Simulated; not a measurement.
# Preparing ZnO (P6_3mc) as a host crystal, part 2 of 3

Aim: the runs on the perfect crystal ZnO (P6_3mc) that a defect calculation needs first.

Plane-wave PAW DFT, r2SCAN; relaxation of the host's cell and atoms; PAW set soft_1 (the session's first sound run).

So far. Step 3 (Dielectric tensors of the host): The principal values of the electronic dielectric tensor are 5.30, 5.30 and 5.34. The principal values of the static dielectric tensor are 10.11, 10.11 and 10.97.

### Step 4. Defect free supercell relaxed in its symmetry

This step: plane-wave PAW DFT, r2SCAN; relaxation of the defect-free supercell in its symmetry; PAW set soft_1.

System of this step: ZnO (P6_3mc). The cell holds 72 atoms: 36 Zn and 36 O. Its edges and angles: a = 9.705 Å, b = 9.705 Å, c = 10.424 Å, α = 90.0°, β = 90.0°, γ = 120.0°.

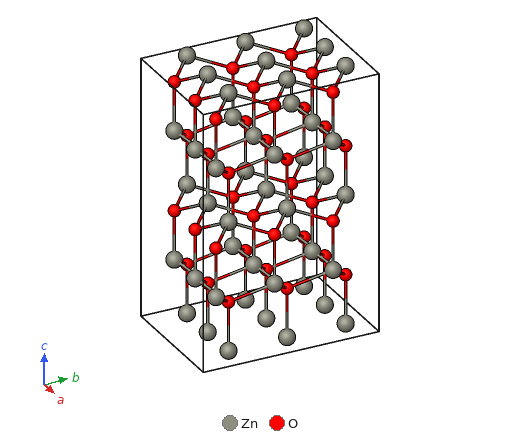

The cell of this step (zinc grey, oxygen red). Some periodic images of atoms are drawn too.

pristine.symmetric/input.yaml

```yaml
crystal:
  lattice:
    - [9.7046860791, 0.0, 0.0]
    - [-4.8523430396, 8.4045046803, 0.0]
    - [0.0, 0.0, 10.4244164997]
  atoms:
    - { symbol: Zn, position: [0.2222222222, 0.1111111111, 0.2502087556] }
    - { symbol: Zn, position: [0.1111111111, 0.2222222222, 0.0002087556] }
    - { symbol: O, position: [0.2222222222, 0.1111111111, 0.4399462444] }
    - { symbol: O, position: [0.1111111111, 0.2222222222, 0.1899462443] }
    - { symbol: Zn, position: [0.2222222222, 0.1111111111, 0.7502087556] }
    - { symbol: Zn, position: [0.1111111111, 0.2222222222, 0.5002087556] }
    - { symbol: O, position: [0.2222222222, 0.1111111111, 0.9399462444] }
    - { symbol: O, position: [0.1111111111, 0.2222222222, 0.6899462444] }
    - { symbol: Zn, position: [0.2222222222, 0.4444444444, 0.2502087556] }
    - { symbol: Zn, position: [0.1111111111, 0.5555555556, 0.0002087556] }
    - { symbol: O, position: [0.2222222222, 0.4444444444, 0.4399462444] }
    - { symbol: O, position: [0.1111111111, 0.5555555556, 0.1899462443] }
    - { symbol: Zn, position: [0.2222222222, 0.4444444444, 0.7502087556] }
    - { symbol: Zn, position: [0.1111111111, 0.5555555556, 0.5002087556] }
    - { symbol: O, position: [0.2222222222, 0.4444444444, 0.9399462444] }
    - { symbol: O, position: [0.1111111111, 0.5555555556, 0.6899462444] }
    - { symbol: Zn, position: [0.2222222222, 0.7777777778, 0.2502087556] }
    - { symbol: Zn, position: [0.1111111111, 0.8888888889, 0.0002087556] }
    - { symbol: O, position: [0.2222222222, 0.7777777778, 0.4399462444] }
    - { symbol: O, position: [0.1111111111, 0.8888888889, 0.1899462443] }
    - { symbol: Zn, position: [0.2222222222, 0.7777777778, 0.7502087556] }
    - { symbol: Zn, position: [0.1111111111, 0.8888888889, 0.5002087556] }
    - { symbol: O, position: [0.2222222222, 0.7777777778, 0.9399462444] }
    - { symbol: O, position: [0.1111111111, 0.8888888889, 0.6899462444] }
    - { symbol: Zn, position: [0.5555555556, 0.1111111111, 0.2502087556] }
    - { symbol: Zn, position: [0.4444444444, 0.2222222222, 0.0002087556] }
    - { symbol: O, position: [0.5555555556, 0.1111111111, 0.4399462444] }
    - { symbol: O, position: [0.4444444444, 0.2222222222, 0.1899462443] }
    - { symbol: Zn, position: [0.5555555556, 0.1111111111, 0.7502087556] }
    - { symbol: Zn, position: [0.4444444444, 0.2222222222, 0.5002087556] }
    - { symbol: O, position: [0.5555555556, 0.1111111111, 0.9399462444] }
    - { symbol: O, position: [0.4444444444, 0.2222222222, 0.6899462444] }
    - { symbol: Zn, position: [0.5555555556, 0.4444444444, 0.2502087556] }
    - { symbol: Zn, position: [0.4444444444, 0.5555555556, 0.0002087556] }
    - { symbol: O, position: [0.5555555556, 0.4444444444, 0.4399462444] }
    - { symbol: O, position: [0.4444444444, 0.5555555556, 0.1899462443] }
    - { symbol: Zn, position: [0.5555555556, 0.4444444444, 0.7502087556] }
    - { symbol: Zn, position: [0.4444444444, 0.5555555556, 0.5002087556] }
    - { symbol: O, position: [0.5555555556, 0.4444444444, 0.9399462444] }
    - { symbol: O, position: [0.4444444444, 0.5555555556, 0.6899462444] }
    - { symbol: Zn, position: [0.5555555556, 0.7777777778, 0.2502087556] }
    - { symbol: Zn, position: [0.4444444444, 0.8888888889, 0.0002087556] }
    - { symbol: O, position: [0.5555555556, 0.7777777778, 0.4399462444] }
    - { symbol: O, position: [0.4444444444, 0.8888888889, 0.1899462443] }
    - { symbol: Zn, position: [0.5555555556, 0.7777777778, 0.7502087556] }
    - { symbol: Zn, position: [0.4444444444, 0.8888888889, 0.5002087556] }
    - { symbol: O, position: [0.5555555556, 0.7777777778, 0.9399462444] }
    - { symbol: O, position: [0.4444444444, 0.8888888889, 0.6899462444] }
    - { symbol: Zn, position: [0.8888888889, 0.1111111111, 0.2502087556] }
    - { symbol: Zn, position: [0.7777777778, 0.2222222222, 0.0002087556] }
    - { symbol: O, position: [0.8888888889, 0.1111111111, 0.4399462444] }
    - { symbol: O, position: [0.7777777778, 0.2222222222, 0.1899462443] }
    - { symbol: Zn, position: [0.8888888889, 0.1111111111, 0.7502087556] }
    - { symbol: Zn, position: [0.7777777778, 0.2222222222, 0.5002087556] }
    - { symbol: O, position: [0.8888888889, 0.1111111111, 0.9399462444] }
    - { symbol: O, position: [0.7777777778, 0.2222222222, 0.6899462444] }
    - { symbol: Zn, position: [0.8888888889, 0.4444444444, 0.2502087556] }
    - { symbol: Zn, position: [0.7777777778, 0.5555555556, 0.0002087556] }
    - { symbol: O, position: [0.8888888889, 0.4444444444, 0.4399462444] }
    - { symbol: O, position: [0.7777777778, 0.5555555556, 0.1899462443] }
    - { symbol: Zn, position: [0.8888888889, 0.4444444444, 0.7502087556] }
    - { symbol: Zn, position: [0.7777777778, 0.5555555556, 0.5002087556] }
    - { symbol: O, position: [0.8888888889, 0.4444444444, 0.9399462444] }
    - { symbol: O, position: [0.7777777778, 0.5555555556, 0.6899462444] }
    - { symbol: Zn, position: [0.8888888889, 0.7777777778, 0.2502087556] }
    - { symbol: Zn, position: [0.7777777778, 0.8888888889, 0.0002087556] }
    - { symbol: O, position: [0.8888888889, 0.7777777778, 0.4399462444] }
    - { symbol: O, position: [0.7777777778, 0.8888888889, 0.1899462443] }
    - { symbol: Zn, position: [0.8888888889, 0.7777777778, 0.7502087556] }
    - { symbol: Zn, position: [0.7777777778, 0.8888888889, 0.5002087556] }
    - { symbol: O, position: [0.8888888889, 0.7777777778, 0.9399462444] }
    - { symbol: O, position: [0.7777777778, 0.8888888889, 0.6899462444] }
basis:
  ecutwfc: 500
  xc_grid: 2
hamiltonian:
  xc: r2scan
  pseudopotentials: { kind: paw, paw: { folder: soft_1 } }
kpoints:
  mp_grid: { grid: [1, 1, 1] }
scf:
  occupations: { method: fermi_dirac, width: 0.01 }
  max_iter: 100
  lower_state_search: "off"
output:
  forces: true
relax:
  f_tol: 0.015
  max_steps: 60
  escape_saddle: false
checkpoint:
  write: "../pristine.symmetric.run"
  compress: false
  write_wavefunctions: false
  write_every: 100000
```

Run with:

```bash
$ dft run input.yaml --threads 32 --pin off --max-ram 84787MiB --backend cuda --events-out ev --progress --plain --runs-dir out --max-vram 78GiB
```

Numbers of over 12 decimals in the logs are rounded to 6 here.

The log of the run:

```text
[...]
device memory: the entry about to start is reckoned to put 3.9 GiB on a device that reports 153.9 GiB free (of which the cap on the GPU budget leaves the run 78.0 GiB)
GPU FFT provider: cuFFT
GPU libraries: cuBLAS 13.8.1, cuFFT 12.4.0, cuSOLVER 12.3.2
GPU matrix products: emulated (plane waves: as basis.precision tells), large ones in fixed point in workspaces of 1.00 GiB
Crystal: 72 atoms, lattice volume = 850.248 Å³
Basis set: ecut = 500 eV, 21561 PW (Γ), exchange–correlation on 144×144×160 points (8 copies of the dense FFT grid, shifted against one another)
Bands: 396, of which v1, the nominal top of the filled ones, is band 324 counted from 1 (323 counted from 0)
Symmetry: 216 space group operations
[...]
k-points: 1
[...]
GPU buffer pool allocated for 414720 grid points (all kernels)
GPU transforms: local potential and band sums: pruned to the plane-wave sphere, on 72×72×80
[...]
SCF iter   1: F=-140183.271781 eV  HF=-140233.383484 eV  |Δ(HF+E_count)|=         —  Δρ=1.25e-1  dr2=6.94e1  dr2_τ=1.73e0  Hψ=1573
[...]
SCF iter   3: F=-140214.532046 eV  HF=-140215.388683 eV  |Δ(HF+E_count)|=   7.22e-1  Δρ=2.17e-2  dr2=3.17e0  dr2_τ=7.28e-2  Hψ=733
automatic band count: iteration 3 solves 375 bands in place of 396: the levels show a gap, and the empty bands left out lie too high to hold charge; the band table lists the bands solved (type scf.n_extra_bands for more)
SCF iter   4: F=-140215.535291 eV  HF=-140215.387920 eV  |Δ(HF+E_count)|=   7.63e-4  Δρ=8.27e-3  dr2=2.79e-1  dr2_τ=1.07e-2  Hψ=634
[...]
SCF iter   9: F=-140215.578343 eV  HF=-140215.578343 eV  |Δ(HF+E_count)|=   4.20e-6  Δρ=8.33e-6  dr2=4.45e-7  dr2_τ=2.15e-8  Hψ=1293
SCF 1 converged in 9 iterations: F = -140215.578343 eV  dr2 = 4.45e-7
[...]
relax step   1: F+E_penalty+E_count = -140215.57834341 eV  Δ(F+E_penalty+E_count) = +0.000e0 eV  max|allowed force component| = 1.324e-2 eV/Å  Δτ_max = 0.0000 Å  (9 SCF iters, dr2 threshold 5.63e-6 eV, accepted)
[...]
SCF iter   3: F=-140215.578344 eV  HF=-140215.578344 eV  |Δ(HF+E_count)|=   5.35e-8  Δρ=2.59e-6  dr2=4.61e-8  dr2_τ=1.65e-9  Hψ=1006
SCF 2 converged in 3 iterations: F = -140215.578344 eV  dr2 = 4.61e-8
relax step   2: F+E_penalty+E_count = -140215.57834351 eV  Δ(F+E_penalty+E_count) = -9.767e-8 eV  max|allowed force component| = 1.325e-2 eV/Å  Δτ_max = 0.0000 Å  (3 SCF iters, accepted)
[...]
SCF iter   2: F=-140215.578344 eV  HF=-140215.578344 eV  |Δ(HF+E_count)|=   4.39e-9  Δρ=1.18e-6  dr2=1.52e-8  dr2_τ=4.22e-10  Hψ=1012
SCF 3 converged in 2 iterations: F = -140215.578344 eV  dr2 = 1.52e-8
SCF converged after 2 iterations
Free energy (F): -140215.578344 eV
[...]
Internal energy: -140215.578344 eV  (E = F + TS)
E sigma→0 (E₀):  -140215.578344 eV
Fermi energy:    7.568908 eV
[...]
--- Forces (eV/Å), atoms counted from 1 ---
  atom   1  Zn    -0.00000000     0.00000000     0.01351164
  atom   2  Zn     0.00000000    -0.00000000     0.01351164
  atom   3  O     -0.00000000     0.00000000    -0.01299388
  atom   4  O      0.00000000    -0.00000000    -0.01299388
  atom   5  Zn    -0.00000000     0.00000000     0.01351164
  atom   6  Zn     0.00000000    -0.00000000     0.01351164
  [... 66 more lines of this table ...]
  max |Σ_I F_I| component: 1.86e-2 eV/Å
--- Relaxed structure (2 steps of the walk, 2 accepted, 0 SCFs on fresh bases) ---
  F+E_penalty+E_count = -140215.57834351 eV   max|allowed force component| = 1.325e-2 eV/Å
  atoms:
    - { symbol: Zn, position: [0.222222, 0.111111, 0.2502087556] }
    - { symbol: Zn, position: [0.111111, 0.222222, 0.000209] }
    - { symbol: O, position: [0.222222, 0.111111, 0.439946] }
    - { symbol: O, position: [0.111111, 0.222222, 0.189946] }
    - { symbol: Zn, position: [0.222222, 0.111111, 0.7502087556] }
    - { symbol: Zn, position: [0.111111, 0.222222, 0.5002087556] }
  [... 66 more lines of this table ...]
```

The job ended after 3.1 s (1 × NVIDIA GB200 with 32 threads of Arm Neoverse V2, shared host; peak memory 1.1 GiB).

Hardly anything moved in the relaxation; the energy changed by under 0.2 meV an atom.

### Step 5. Defect free supercell relaxed from displaced atoms

This step: plane-wave PAW DFT, r2SCAN; relaxation of the defect-free supercell from random displacements, a test of the host's stability; PAW set soft_1.

pristine.rattled/input.yaml, as its differences from pristine.symmetric/input.yaml of step 4:

```diff
@@ -94,6 +94,6 @@
   f_tol: 0.015
-  max_steps: 60
-  escape_saddle: false
+  max_steps: 120
+  random_displacement: { amplitude: 0.06, seed: 5794 }
 checkpoint:
-  write: "../pristine.symmetric.run"
+  write: "../pristine.rattled.run"
   compress: false
```

The log of the run:

```text
[...]
Crystal: 72 atoms, lattice volume = 850.248 Å³
Basis set: ecut = 500 eV, 21561 PW (Γ), exchange–correlation on 144×144×160 points (8 copies of the dense FFT grid, shifted against one another)
Bands: 396, of which v1, the nominal top of the filled ones, is band 324 counted from 1 (323 counted from 0)
Symmetry: 1 space group operations
k-points: 1
[...]
SCF iter   1: F=-140181.912242 eV  HF=-140231.830172 eV  |Δ(HF+E_count)|=         —  Δρ=1.24e-1  dr2=6.92e1  dr2_τ=1.77e0  Hψ=1576
[...]
SCF iter   3: F=-140213.100164 eV  HF=-140213.962863 eV  |Δ(HF+E_count)|=   6.89e-1  Δρ=2.17e-2  dr2=3.16e0  dr2_τ=7.29e-2  Hψ=733
[...]
SCF 1 converged in 10 iterations: F = -140214.145286 eV  dr2 = 2.44e-6
[...]
relax step   1: F+E_penalty+E_count = -140214.14528570 eV  Δ(F+E_penalty+E_count) = +0.000e0 eV  max|allowed force component| = 1.262e0 eV/Å  Δτ_max = 0.0000 Å  (10 SCF iters, dr2 threshold 5.63e-6 eV, accepted)
[...]
relax step   2: F+E_penalty+E_count = -140214.95557100 eV  Δ(F+E_penalty+E_count) = -8.103e-1 eV  max|allowed force component| = 7.596e-1 eV/Å  Δτ_max = 0.0346 Å  (6 SCF iters, dr2 threshold 9.95e-5 eV, accepted)
relax step   3: F+E_penalty+E_count = -140215.57809867 eV  Δ(F+E_penalty+E_count) = -6.225e-1 eV  max|allowed force component| = 2.006e-2 eV/Å  Δτ_max = 0.0525 Å  (7 SCF iters, dr2 threshold 3.61e-5 eV, accepted)
relax step   4: F+E_penalty+E_count = -140215.57810044 eV  Δ(F+E_penalty+E_count) = -1.771e-6 eV  max|allowed force component| = 2.046e-2 eV/Å  Δτ_max = 0.0000 Å  (5 SCF iters, accepted)
[...]
SCF iter   2: F=-140215.576239 eV  HF=-140215.576309 eV  |Δ(HF+E_count)|=   2.59e-3  Δρ=4.46e-4  dr2=6.29e-4  dr2_τ=1.87e-5  Hψ=769
[...]
SCF iter   7: F=-140215.578849 eV  HF=-140215.578849 eV  |Δ(HF+E_count)|=   3.92e-8  Δρ=1.24e-6  dr2=1.51e-8  dr2_τ=4.03e-10  Hψ=1315
SCF 5 converged in 7 iterations: F = -140215.578849 eV  dr2 = 1.51e-8
relax step   5: F+E_penalty+E_count = -140215.57884861 eV  Δ(F+E_penalty+E_count) = -7.482e-4 eV  max|allowed force component| = 6.366e-4 eV/Å  Δτ_max = 0.0067 Å  (7 SCF iters, accepted)
[...]
SCF iter   1: F=-140215.578849 eV  HF=-140215.578849 eV  |Δ(HF+E_count)|=         —  Δρ=1.24e-6  dr2=1.51e-8  dr2_τ=4.02e-10  Hψ=1449
[...]
SCF iter   2: F=-140215.578849 eV  HF=-140215.578849 eV  |Δ(HF+E_count)|=  7.57e-10  Δρ=7.33e-7  dr2=6.52e-9  dr2_τ=1.08e-10  Hψ=724
SCF 6 converged in 2 iterations: F = -140215.578849 eV  dr2 = 6.52e-9
SCF converged after 2 iterations
Free energy (F): -140215.578849 eV
[...]
Internal energy: -140215.578849 eV  (E = F + TS)
E sigma→0 (E₀):  -140215.578849 eV
Fermi energy:    7.568306 eV
[...]
--- Forces (eV/Å), atoms counted from 1 ---
  atom   1  Zn     0.00006793    -0.00003467    -0.00023924
  atom   2  Zn    -0.00029385    -0.00042391     0.00029090
  atom   3  O      0.00036100    -0.00010930    -0.00014596
  atom   4  O     -0.00015338    -0.00027280     0.00025095
  atom   5  Zn     0.00024946     0.00022645     0.00049888
  atom   6  Zn     0.00028010    -0.00042251    -0.00004088
  [... 66 more lines of this table ...]
  max |Σ_I F_I| component: 9.30e-3 eV/Å
--- Relaxed structure (5 steps of the walk, 5 accepted, 0 SCFs on fresh bases) ---
  F+E_penalty+E_count = -140215.57884861 eV   max|allowed force component| = 6.366e-4 eV/Å
  atoms:
    - { symbol: Zn, position: [0.221858, 0.110936, 0.250518] }
    - { symbol: Zn, position: [0.110801, 0.222092, 0.000489] }
    - { symbol: O, position: [0.221826, 0.110932, 0.440057] }
    - { symbol: O, position: [0.110803, 0.222091, 0.190033] }
    - { symbol: Zn, position: [0.221814, 0.110911, 0.750489] }
    - { symbol: Zn, position: [0.110751, 0.222083, 0.500515] }
  [... 66 more lines of this table ...]
```

Elapsed: 5.4 s, on 1 × NVIDIA GB200 with 32 threads; peak memory 1.1 GiB; 13 s of CPU time.

Relaxation path:

```
step  energy less that of the first step (eV)  largest force component (eV/Å)
   1                                   0.0000                          1.2618
   2                                  -0.8103                          0.7596
   3                                  -1.4328                          0.0201
   4                                  -1.4328                          0.0205
   5                                  -1.4336                          0.0006
```

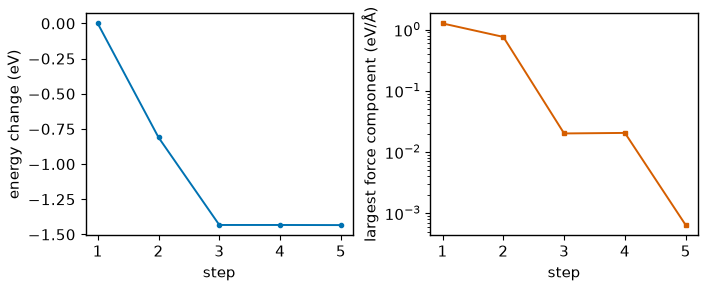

Energy and largest force along the relaxation.

The relaxation ends 20 meV an atom lower than the displaced start, with a largest force component of 6.4e-4 eV/Å.

### Step 6. Host on a dense mesh

This step: plane-wave PAW DFT, r2SCAN; single point of the defect-free host, a test of the k-point sampling; PAW set soft_1.

System of this step: ZnO (P6_3mc). The structure is hexagonal, space group P6_3mc (No. 186). The conventional cell has a = 3.235 Å, b = 3.235 Å, c = 5.212 Å, α = 90.00°, β = 90.00°, γ = 120.00°. Nearest to Zn lie 4 O at 1.97 to 1.98 Å. Nearest to O lie 4 Zn at 1.97 to 1.98 Å. Farther neighbours and most contacts between anions are not listed.

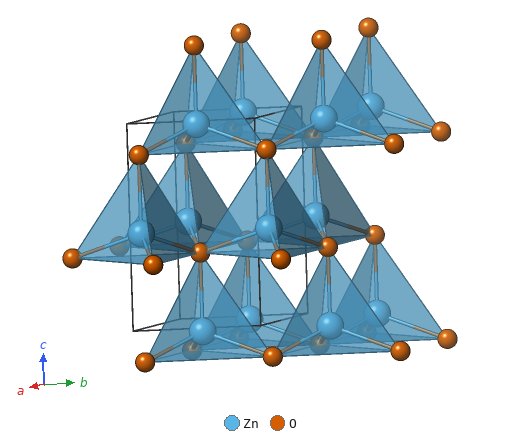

The cell of this step (zinc blue, oxygen orange). 2×2×1 cells are drawn. Some periodic images of atoms are drawn too.

dense/input.yaml

```yaml
crystal:
  lattice:
    - [3.2348953597, 0.0, 0.0]
    - [-1.6174476799, 2.8015015601, 0.0]
    - [0.0, 0.0, 5.2122082498]
  atoms:
    - { symbol: Zn, position: [0.6666666667, 0.3333333333, 0.5004175113] }
    - { symbol: Zn, position: [0.3333333333, 0.6666666667, 0.0004175113] }
    - { symbol: O, position: [0.6666666667, 0.3333333333, 0.8798924887] }
    - { symbol: O, position: [0.3333333333, 0.6666666667, 0.3798924887] }
basis:
  ecutwfc: 500
  xc_grid: 2
hamiltonian:
  xc: r2scan
  pseudopotentials: { kind: paw, paw: { folder: soft_1 } }
kpoints:
  mp_grid: { grid: [10, 10, 6] }
scf:
  occupations: { method: fermi_dirac, width: 0.01 }
  max_iter: 100
  lower_state_search: "off"
checkpoint:
  write: "../dense.run"
  compress: false
  write_wavefunctions: false
  write_every: 100000
```

The log of the run:

```text
[...]
GPU FFT provider: cuFFT
GPU libraries: cuBLAS 13.8.1, cuFFT 12.4.0, cuSOLVER 12.3.2
[...]
Crystal: 4 atoms, lattice volume = 47.236 Å³
Basis set: ecut = 500 eV, 1165 PW (Γ), exchange–correlation on 48×48×80 points (8 copies of the dense FFT grid, shifted against one another)
Bands: 22, of which v1, the nominal top of the filled ones, is band 18 counted from 1 (17 counted from 0)
Symmetry: 12 space group operations
[...]
k-points: 56 of 600 (time reversal used)
[...]
GPU buffer pool allocated for 23040 grid points (all kernels)
[...]
SCF iter   1: F=-7788.065179 eV  HF=-7790.851699 eV  |Δ(HF+E_count)|=         —  Δρ=1.24e-1  dr2=3.82e0  dr2_τ=8.82e-2  Hψ=6256
[...]
SCF iter   9: F=-7789.864841 eV  HF=-7789.864841 eV  |Δ(HF+E_count)|=   2.05e-7  Δρ=6.57e-6  dr2=1.73e-8  dr2_τ=8.48e-10  Hψ=3317
SCF 1 converged in 9 iterations: F = -7789.864841 eV  dr2 = 1.73e-8
[...]
SCF converged after 9 iterations
Free energy (F): -7789.864841 eV
[...]
Internal energy: -7789.864841 eV  (E = F + TS)
E sigma→0 (E₀):  -7789.864841 eV
Fermi energy:    7.539017 eV
[...]
```

Wall time 1.3 s (1 × NVIDIA GB200 with 32 threads); peak memory 0.9 GiB; 2.7 s of CPU time.

### Step 7. Defect free supercell at the zone centre

System of this step: ZnO (P6_3mc). The cell holds 72 atoms: 36 Zn and 36 O. Its edges and angles: a = 9.705 Å, b = 9.705 Å, c = 10.424 Å, α = 90.0°, β = 90.0°, γ = 120.0°.

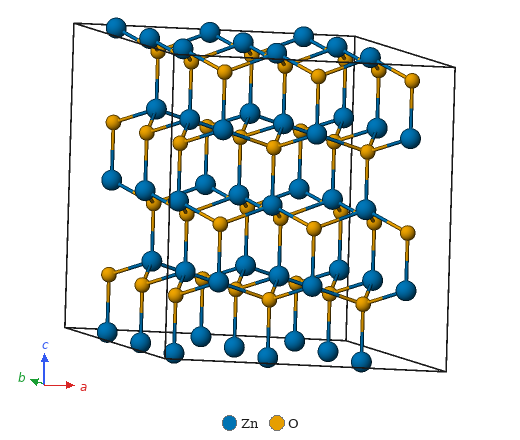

The cell of this step (zinc blue, oxygen orange). Some periodic images of atoms are drawn too.

pristine.sampling_gamma/input.yaml, as its differences from pristine.rattled/input.yaml of step 5:

```diff
@@ -90,10 +90,4 @@
   lower_state_search: "off"
-output:
-  forces: true
-relax:
-  f_tol: 0.015
-  max_steps: 120
-  random_displacement: { amplitude: 0.06, seed: 5794 }
 checkpoint:
-  write: "../pristine.rattled.run"
+  write: "../pristine.sampling_gamma.run"
   compress: false
```

The log of the run:

```text
[...]
GPU FFT provider: cuFFT
GPU libraries: cuBLAS 13.8.1, cuFFT 12.4.0, cuSOLVER 12.3.2
[...]
Crystal: 72 atoms, lattice volume = 850.248 Å³
Basis set: ecut = 500 eV, 21561 PW (Γ), exchange–correlation on 144×144×160 points (8 copies of the dense FFT grid, shifted against one another)
Bands: 396, of which v1, the nominal top of the filled ones, is band 324 counted from 1 (323 counted from 0)
Symmetry: 216 space group operations
[...]
k-points: 1
[...]
GPU buffer pool allocated for 414720 grid points (all kernels)
[...]
SCF iter   1: F=-140183.271652 eV  HF=-140233.383517 eV  |Δ(HF+E_count)|=         —  Δρ=1.25e-1  dr2=6.94e1  dr2_τ=1.73e0  Hψ=1573
[...]
SCF iter  10: F=-140215.578344 eV  HF=-140215.578344 eV  |Δ(HF+E_count)|=   9.29e-8  Δρ=1.12e-6  dr2=1.24e-8  dr2_τ=5.76e-10  Hψ=991
SCF 1 converged in 10 iterations: F = -140215.578344 eV  dr2 = 1.24e-8
[...]
SCF converged after 10 iterations
Free energy (F): -140215.578344 eV
[...]
Internal energy: -140215.578344 eV  (E = F + TS)
E sigma→0 (E₀):  -140215.578344 eV
Fermi energy:    7.568913 eV
[...]
```

Wall time 2.2 s (1 × NVIDIA GB200 with 32 threads); peak memory 1.2 GiB; 4 s of CPU time.

[end of part 2 of 3]

[Logs are printed without paths, hosts, clocks, repeated set-up lines and the standing remarks that a program may print on its own settings, such as how far it seeks lower states.]

[Hosts, paths, dates, database ids (printed as entryN), source tags and the programs' standing remarks are cut or masked in the printed files.]

[Runs of the host that timed out are not shown.]

[For some hosts the program warned that the k-mesh of the response run may be too coarse for force constants and the static dielectric constant; such warnings are not always shown.]

[The program warned that the k-mesh of a response run behind this text may be too coarse: force constants, and the static dielectric constant and all else formed from them, are not shown converged.]
